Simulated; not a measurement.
## Run report: GaN, single-point calculation

System: GaN (Cm, 4 atoms in the cell).
Method: DFT r2SCAN, scalar-relativistic, plane waves, PAW, no spin polarisation.

The structure derives from a Materials Project entry. It belongs to a series of runs on one base structure; here: mode 4 (139.9 1/cm) frozen in, largest displacement +0.188 A. Figures and captions count atoms from 1; the log counts them from 0 in places.

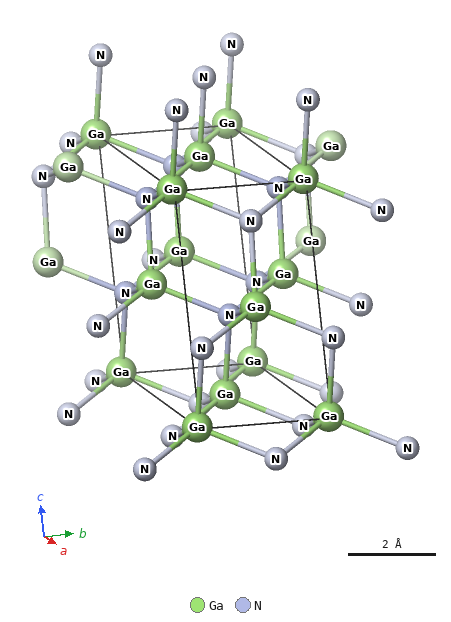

*The structure as given in the input (ball-and-stick view of the cell 2 times as large as that of the calculation, set on its symmetry axes, seen slightly off an axis; neighbours outside the cell are drawn fainter). An atom can appear more than once, as a periodic image.*

Near neighbours in the periodic cell (some may lie outside the picture): Ga has 4 N at 1.92 to 1.99 Å; N has 4 Ga at 1.92 to 1.99 Å.

### Input
```yaml
crystal:
  lattice:
    - [0.0, -2.2535006075, -2.2535006075]
    - [-2.2535006075, 0.0, -2.2535006075]
    - [2.2535006075, 2.2535006075, -4.507001215]
  atoms:
    - { symbol: Ga, position: [0.5679357148, 0.4660321863, 0.4999999126] }
    - { symbol: Ga, position: [-0.0679357148, 0.0339678137, 8.74e-08] }
    - { symbol: "N", position: [0.3209320577, 0.4020339395, 0.8750000634] }
    - { symbol: "N", position: [0.9290679423, 0.8479660605, 0.3749999366] }
basis:
  ecutwfc: 500
kpoints:
  mp_grid: { grid: [12, 12, 10] }
hamiltonian:
  xc: r2scan
scf:
  occupations: { method: gaussian, width: 0.05 }
output:
  forces: true
  stress: true
  eigenvalues: true
  write_density: true
  write_potential: true
  elf: true
  volumetric_format: npy
```

Launch command:
```bash
dft run input.yaml --threads 2 --pin off --max-ram 5120MiB --backend cpu --events-out ev --progress --plain --runs-dir out
```

### Output
```
Warning: crystal.symmetry: narrowed to the stabiliser of the k-point mesh — unitary ops 2 → 1; excluded 1 operation that carries a point of the 12×12×10 mesh (shift [0, 0, 0]) off the mesh (the run samples exactly the mesh kpoints.mp_grid names, as under crystal.symmetry.detect: false, and its converged state has the mesh's symmetry, not the crystal's; ε∞, the Born charges and the force constants of a linear response (`dielectric:` by the response, `phonons.method: dfpt`) are averaged over those of the crystal's operations that the state keeps within a tolerance, where `mesh_tensors`, `unaveraged_element` or `gamma_mean_max_change_ev_ang2` stands beside them; a row that `dielectric.field_direction` solves alone is averaged likewise, with nothing beside; a Γ-centred mesh of equal divisions is mapped onto itself by every operation and keeps the whole group, as does a half-shifted one under kpoints.further_shifts: images)
Engine: dft, x86_64-unknown-linux-gnu
Pseudopotentials: kind: paw
Pseudopotential: Ga, paw, valence charge 13, recommended cutoff 500 eV (meta_gga), Ga.paw
Pseudopotential: N, paw, valence charge 5, recommended cutoff 500 eV (meta_gga), N.paw
Functional definition: r2SCAN
  parameter k0 = 0.174
  parameter k1 = 0.065
  parameter a1 = 4.9479
  exchange = r2scan_x(k0 = k0, k1 = k1, a1 = a1)
  correlation = r2scan_c
Crystal: 4 atoms, lattice volume = 45.775 Å³
Basis set: ecut = 500 eV, 1141 PW (Γ), exchange–correlation on 96×96×180 points (64 copies of the dense FFT grid, shifted against one another)
Bands: 22, of which v1, the nominal top of the filled ones, is band 18 counted from 1 (17 counted from 0)
Symmetry: 1 space group operations
k-points: 724 of 1440 (time reversal used)
Non-local potential: Ga, projectors of the file, l = 0: 2, l = 1: 2, l = 2: 3, l = 3: 1
Non-local potential: N, projectors of the file, l = 0: 2, l = 1: 2, l = 2: 1
PAW form: soft (Blöchl's): semilocal exchange-correlation on the pseudo side does not see the compensation charge
PAW frozen core: Ga, regenerated for the run's functional (the file was generated under x = pbe(κ = 0.804, μ = 0.2195149727645171), c = pbe(β = 0.06672455060314922))
PAW frozen core: N, regenerated for the run's functional (the file was generated under x = pbe(κ = 0.804, μ = 0.2195149727645171), c = pbe(β = 0.06672455060314922))
PAW one-centre angular grid: Ga, 590 points (default); XC on 160 Gauss nodes
PAW one-centre angular grid: N, 302 points (default); XC on 160 Gauss nodes
Initial density: superposition of atomic densities (neutral atoms: chi_scale 0, normalization atom), corrected by the library's trained network
Initial wavefunctions: pseudopotential atomic-orbital guess
Functional: x = r2scan, c = r2scan; τ floored in thin density (d = 2e-4 eV/Å³)
SCF iter   1: F=—  HF=-8352.482476 eV  |F-HF|=—  |Δ(HF+E_count)|=         —  Δρ=1.23e-2  dr2=2.69e-2  dr2_τ=1.82e-1  ethr=1.77e-3  ⟨swp⟩=5.1  Hψ=65767  notcnv=0
preconditioner: auto → none  [insulator: Δε(μ)=1.940 eV  Ē_g=17.462 eV  σ=0.050 eV  W_gap=1.00  n_scr=16 (ndim 8)  ℏωp=32.9 eV  f_vac=0.000  D(μ)=0.00/eV (n_scr^D=0)  ε∞_Penn≈4.6]
SCF iter   2: F=—  HF=-8352.543524 eV  |F-HF|=—  |Δ(HF+E_count)|=   6.10e-2  Δρ=4.53e-3  dr2=5.85e-3  dr2_τ=2.07e-4  ethr=7.46e-5  ⟨swp⟩=2.0  Hψ=37651  notcnv=0
SCF iter   3: F=—  HF=-8352.543646 eV  |F-HF|=—  |Δ(HF+E_count)|=   1.22e-4  Δρ=3.14e-3  dr2=1.49e-3  dr2_τ=1.26e-4  ethr=1.62e-5  ⟨swp⟩=2.0  Hψ=30414  notcnv=0
SCF iter   4: F=—  HF=-8352.543802 eV  |F-HF|=—  |Δ(HF+E_count)|=   1.56e-4  Δρ=7.55e-4  dr2=2.08e-4  dr2_τ=6.38e-5  ethr=4.13e-6  ⟨swp⟩=3.0  Hψ=28960  notcnv=0
SCF iter   5: F=—  HF=-8352.543780 eV  |F-HF|=—  |Δ(HF+E_count)|=   2.22e-5  Δρ=1.46e-4  dr2=9.65e-6  dr2_τ=6.01e-7  ethr=5.78e-7  ⟨swp⟩=2.0  Hψ=26625  notcnv=0
SCF iter   6: F=—  HF=-8352.543778 eV  |F-HF|=—  |Δ(HF+E_count)|=   1.24e-6  Δρ=9.57e-5  dr2=4.77e-6  dr2_τ=4.30e-7  ethr=2.68e-8  ⟨swp⟩=2.0  Hψ=25590  notcnv=0
SCF iter   7: F=—  HF=-8352.543778 eV  |F-HF|=—  |Δ(HF+E_count)|=   6.81e-7  Δρ=5.92e-5  dr2=1.61e-6  dr2_τ=5.60e-8  ethr=1.33e-8  ⟨swp⟩=2.0  Hψ=18436  notcnv=0
SCF iter   8: F=-8352.543777 eV  HF=-8352.543777 eV  |F-HF|=4.24e-8  |Δ(HF+E_count)|=   2.94e-7  Δρ=1.23e-5  dr2=6.83e-8  dr2_τ=1.29e-9  ethr=2.78e-10  ⟨swp⟩=6.0  Hψ=103096  notcnv=0
SCF 1 converged in 8 iterations: F = -8352.543777 eV  dr2 = 6.83e-8
  greatest PAW one-centre occupation: 0.995 electrons in one spin orbital (limit 2), on the Ga atom at site 1 (counted from 0), in its partial waves of l = 2
```

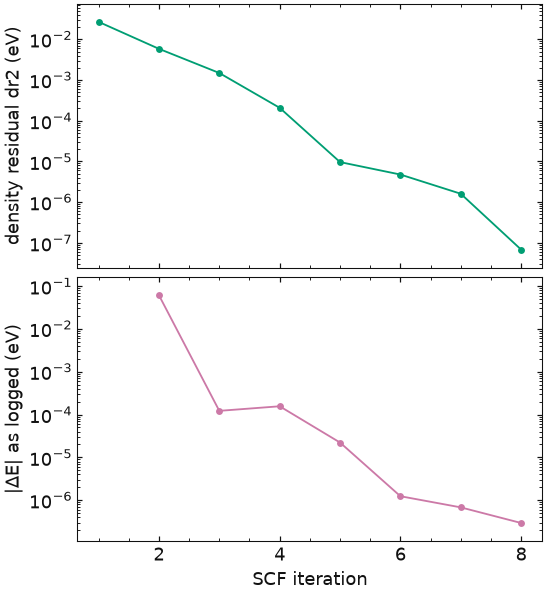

*Convergence of the self-consistent field: density residual dr2 and size of the energy change against the SCF iteration.*

The residual falls at every step.

```
SCF converged after 8 iterations
Free energy (F): -8352.543777 eV
Harris-Foulkes:  -8352.543777 eV  (|F-HF|=4.24e-8)
Internal energy: -8352.543777 eV  (E = F + TS)
E sigma→0 (E₀):  -8352.543777 eV
Fermi energy:    10.431727 eV
--- Per-component energies (eV) ---
  E_band       = -33.318746
  E_kinetic    = 493.113553
  E_local      = -3898.041020  (includes V_loc(G=0)·N_el)
  E_nonlocal   = 952.587916
  E_hartree    = 1797.179530
  E_xc         = -243.192995
  E_vxc        = -286.777795  (∫ρ·V_xc dr)
  E_paw        = -4274.314201  (= ΣΔE_a)
  E_vpaw       = -904.234612  (= ΣTr[D̂ρ^β])
  E_aug_tail   = -0.000053  (compensation charges beyond the density's cutoff)
  E_vtau       = 15.678025  (kinetic-family band-sum trace: ∫τ·v_τ [+ j·A + Jᵃ·Aᵃ] dr)
  E_ewald      = -3178.511239
  E_core_change = -1.365269  (= ΣΔE_core)
  E_smearing   = -0.000000  (= −TS)
  E_closure    = -0.000000  (closes the sum)
  Σ components = -8352.543777   (vs F -8352.543777, Δ=0.00e0)
--- Forces (eV/Å), atoms counted from 1 ---
  atom   1  Ga    -0.28167894     0.83509041     0.28167908
  atom   2  Ga     0.51855184    -0.68187943    -0.51855224
  atom   3  N     -0.04184331    -0.21277036     0.04184656
  atom   4  N     -0.19504097     0.05954148     0.19504419
  max |Σ_I F_I| component: 1.79e-5 eV/Å
--- Stress (GPa, compression-positive) ---
       -1.076563      -0.149788       0.088817
       -0.149787      -3.752694       0.149790
        0.088817       0.149790      -1.076550
  P = ⅓ Tr σ = -1.9686 GPa (-19.686 kbar)
--- Band table (eV; the first three rows and the last of 724) ---
  k-point 0: bands = ["-7.3406", "-6.3498", "-4.5635", "-4.5424", "-4.5337", "-4.4566", "-4.4428", "-4.2258", "-4.2237", "-4.1801", "-4.1772", "-3.0985", "2.3083", "8.4246", "8.4416", "9.2992", "9.3737", "9.4445", "11.4189", "14.5268", "18.2496", "20.0756"]
  k-point 1: bands = ["-7.3122", "-6.3662", "-4.5558", "-4.5395", "-4.5309", "-4.4570", "-4.4414", "-4.2285", "-4.2275", "-4.1791", "-4.1765", "-3.1879", "2.4856", "8.4435", "8.4580", "9.0834", "9.2813", "9.3486", "11.7166", "14.5090", "18.2795", "20.0170"]
  k-point 2: bands = ["-7.2298", "-6.4166", "-4.5340", "-4.5311", "-4.5212", "-4.4585", "-4.4354", "-4.2367", "-4.2354", "-4.1772", "-4.1751", "-3.4151", "2.9753", "8.3147", "8.4985", "8.5140", "9.2165", "9.2775", "12.3004", "14.4518", "18.3569", "19.6709"]
  k-point 723: bands = ["-6.2802", "-6.2575", "-4.4627", "-4.4263", "-4.3545", "-4.3409", "-4.2775", "-4.2504", "-4.1668", "-4.1521", "-2.9920", "-2.7923", "3.1203", "3.4998", "6.2040", "6.3347", "7.4532", "7.4764", "15.0042", "15.3066", "16.9510", "18.1240"]
```

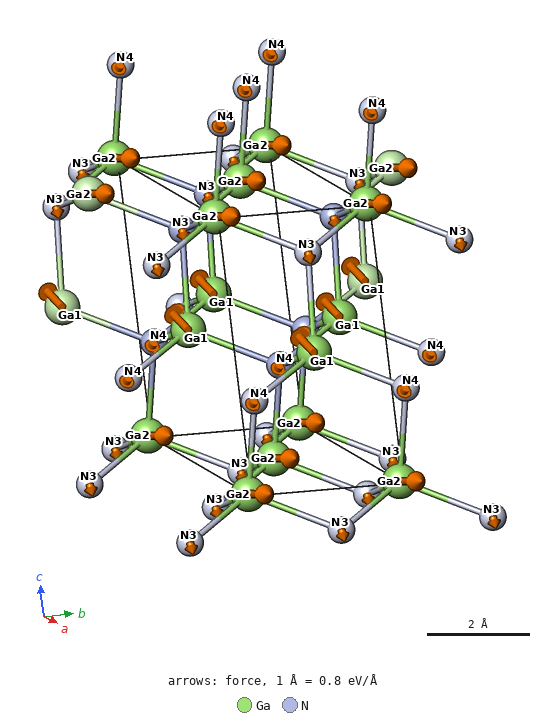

*Forces on the atoms as orange arrows (ball-and-stick view of the cell 2 times as large as that of the calculation, set on its symmetry axes, seen slightly off an axis; neighbours outside the cell are drawn fainter; atoms are numbered from 1 in the order of the input).*

The largest act on Ga2 (1.00 eV/Å); Ga1 (0.93 eV/Å). The geometry is not a stationary point of this energy.

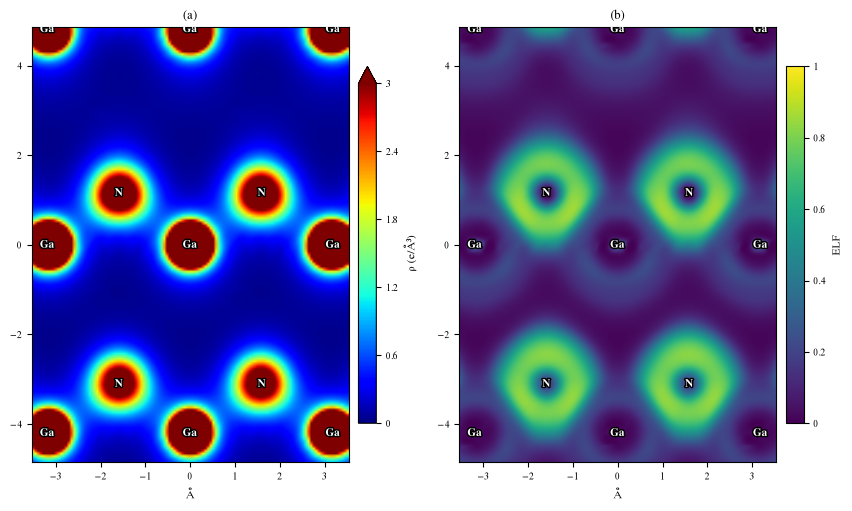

*(a) valence charge density (pseudo); (b) ELF on the (101) plane of the conventional cell.*

The section cuts through Ga and N sites. Ga–N (1.93 Å): ρ is about 0.77 e/Å³ halfway; the ELF is about 0.50 at the midpoint. Ga–N (1.97 Å): the density is about 0.71 e/Å³ at the midpoint; the ELF is about 0.45 at the midpoint. Away from the nuclei the density in this plane falls to 0.04 e/Å³ at its lowest. In a PAW calculation such maps are meaningful between the atoms, not at the nuclei.

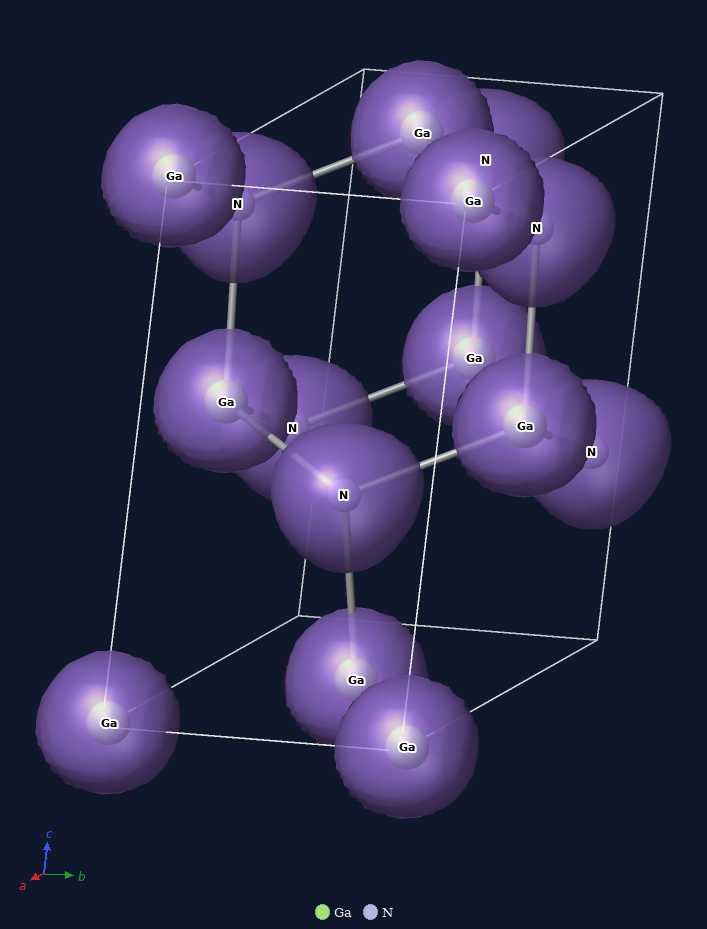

*Isosurface of the valence pseudo-density at 1 e/Å³ (purple), seen slightly off an axis. Sticks mark near contacts. The outline is the cell set on symmetry axes.*

At this value the density breaks into separate islands; it holds about 70 % of the electrons treated as valence (semicore included). It is pinched off along the Ga–N (1.92 Å) and Ga–N (1.97 Å) contacts. On the grid the lowest density along these lines, outside the cores, is 0.78 e/Å³ (Ga–N, 1.92 Å) and 0.69 e/Å³ (Ga–N, 1.97 Å).

### Results in brief

| quantity | value |
| --- | --- |
| outcome | converged |
| space group (tolerance 0.01 Å) | Cm (8) |
| electrons treated | 36 |
| free energy | −8352.5438 eV |
| Fermi energy | 10.432 eV |
| gap on the k-point mesh | 1.97 eV |
| pressure | −1.97 GPa |
| largest force (length of the vector) | 1.001 eV/Å |
| hardware | 2 threads of Oxide Virtual Turin-like (Zen 5), 32 GiB of memory available, shared host |
| wall time | 91 s (CPU time 2.9 min) |
| peak memory | 1.2 GiB |

The program warns: the k-point mesh lowers the symmetry that the run can use.
